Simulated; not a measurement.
# LuCuSe2 (P3m1): scan of the Hubbard U, by script

What does the Hubbard U change in LuCuSe2 (P3m1)? The task is a scan of the Hubbard U, for LuCuSe2 (P3m1).

Computed with the Python package of the program. Level of theory: DFT PBEsol+U, plane waves, PAW.

**1. The system**

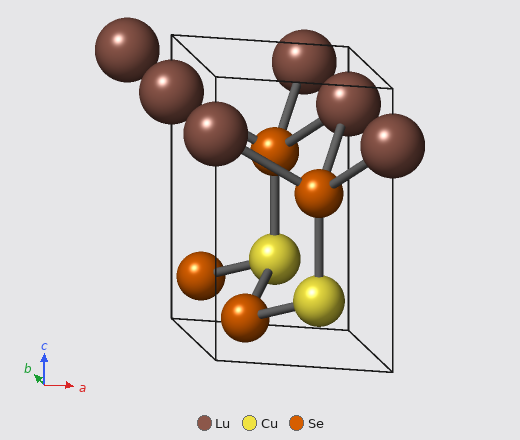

The structure that the script starts from, seen slightly off an axis (lutetium brown, copper yellow, selenium orange). 1×2×1 cells are drawn. Atoms on cell faces are repeated.

No structure file is read: the coordinates are typed or built in the script.

**2. Script**

lucuse2.py

```python
"""DFT+U scan for LuCuSe2."""

import warnings

import dft as az
import numpy as np


def count_gap(report):
    # lowest empty less highest filled band, counting bands; zero where they overlap
    return max(report.get("gap_by_band_count_ev") or 0.0, 0.0)

warnings.simplefilter("ignore", az.DeckWarning)

vectors = np.array([
    [4.0128, 0.0, 0.0],
    [-2.0064, 3.47518, 0.0],
    [0.0, 0.0, 6.35337],
])
system = (
    az.Lattice.of(vectors)
    .atom("Lu", [0.0, 0.0, 0.79851])
    .atom("Cu", [2 / 3, 1 / 3, 0.18851])
    .atom("Se", [1 / 3, 2 / 3, 0.0649])
    .atom("Se", [2 / 3, 1 / 3, 0.56728])
)

base = system.calculation().kpoints(6, 6, 4).occupations("fixed").functional("pbesol").band_table()
rows = []
for u in [1.0, 3.0, 5.0, 7.0]:
    data = base.hubbard("Cu", "d", u_eff=u).run().report
    shell = data["hubbard"]["n_scf"]
    rows.append((u, count_gap(data), sum(shell) / len(shell), data["n_iterations"]))
for row in rows:
    print("; ".join(f"{name} = {round(v, 4) if isinstance(v, float) else v}" for name, v in zip(["U_eff eV", "gap by band count eV", "Cu d occupation (projector)", "iterations"], row)))
print("eigenvalues of the first occupation matrix at the last U, by spin:")
for channel in data["hubbard"]["n_eig"][0]:
    print("  ", " ".join(f"{n:.3f}" for n in channel))
```

**3. The run**

Started as:

```sh
python lucuse2.py
```

What it wrote:

```text
RunWarning: iter 1: σ=0 fill of 38 bands saw a band overlap (occupied 11.3021 eV > unoccupied 11.0497 eV) — on an unconverged iterate often a transient of an unconverged empty band; one that stands at the close is told there (band_overlap_at_count); if the run fails to converge, the spectrum is likely genuinely metallic at σ=0 — use a smearing of finite width or the tetrahedron method (which not [...]
U_eff eV = 1.0; gap by band count eV = 1.1614; Cu d occupation (projector) = 9.8182; iterations = 13
U_eff eV = 3.0; gap by band count eV = 1.3014; Cu d occupation (projector) = 9.8486; iterations = 13
U_eff eV = 5.0; gap by band count eV = 1.3955; Cu d occupation (projector) = 9.8726; iterations = 13
U_eff eV = 7.0; gap by band count eV = 1.4476; Cu d occupation (projector) = 9.8916; iterations = 13
eigenvalues of the first occupation matrix at the last U, by spin:
   0.983 0.988 0.988 0.993 0.993
```

(Warnings from the package without file and line, shortened, repeats left out.)

Wall time 76 s (1 thread of Arm Neoverse V1, shared host); peak memory 0.5 GiB.

**4. Run by run**

One row for each of the 4 runs:

```
run  U (eV)  energy (eV/atom)  gap on the mesh (eV)  SCF cycles  CPU time (s)
  1     1.0        -8013.2956                  1.16          13            19
  2     3.0        -8013.2549                  1.30          13            18
  3     5.0        -8013.2207                  1.40          13            18
  4     7.0        -8013.1917                  1.45          13            19
```

Totals under unlike functionals or potentials can't be compared directly.

**5. What came out**

| quantity | value |
| --- | --- |
| runs compared | 4 |
| gap on the mesh | 1.16 (U = 1.0) to 1.45 eV (U = 7.0) |

From U = 1 to 7 eV the gap on the mesh goes from 1.16 eV to 1.45 eV. Notes:
- The Fermi level of a run with fixed occupations marks the highest occupied state on its mesh, not mid-gap.
- A Hubbard U without spin forces both spins into the same orbitals, which can open a gap or pick a state that a spin-polarised run wouldn't.
- The structure comes from a database of computed cells and needn't be a stable or known phase.
- Gaps and levels are Kohn-Sham values on a finite set of k-points, without spin-orbit coupling.
- Shell occupations and the effect of U depend on the projectors; a run with no .spin step is spin-unpolarised, and each U may end in a state that isn't the lowest.
- The script silences the warnings on its input, which a real study should read.
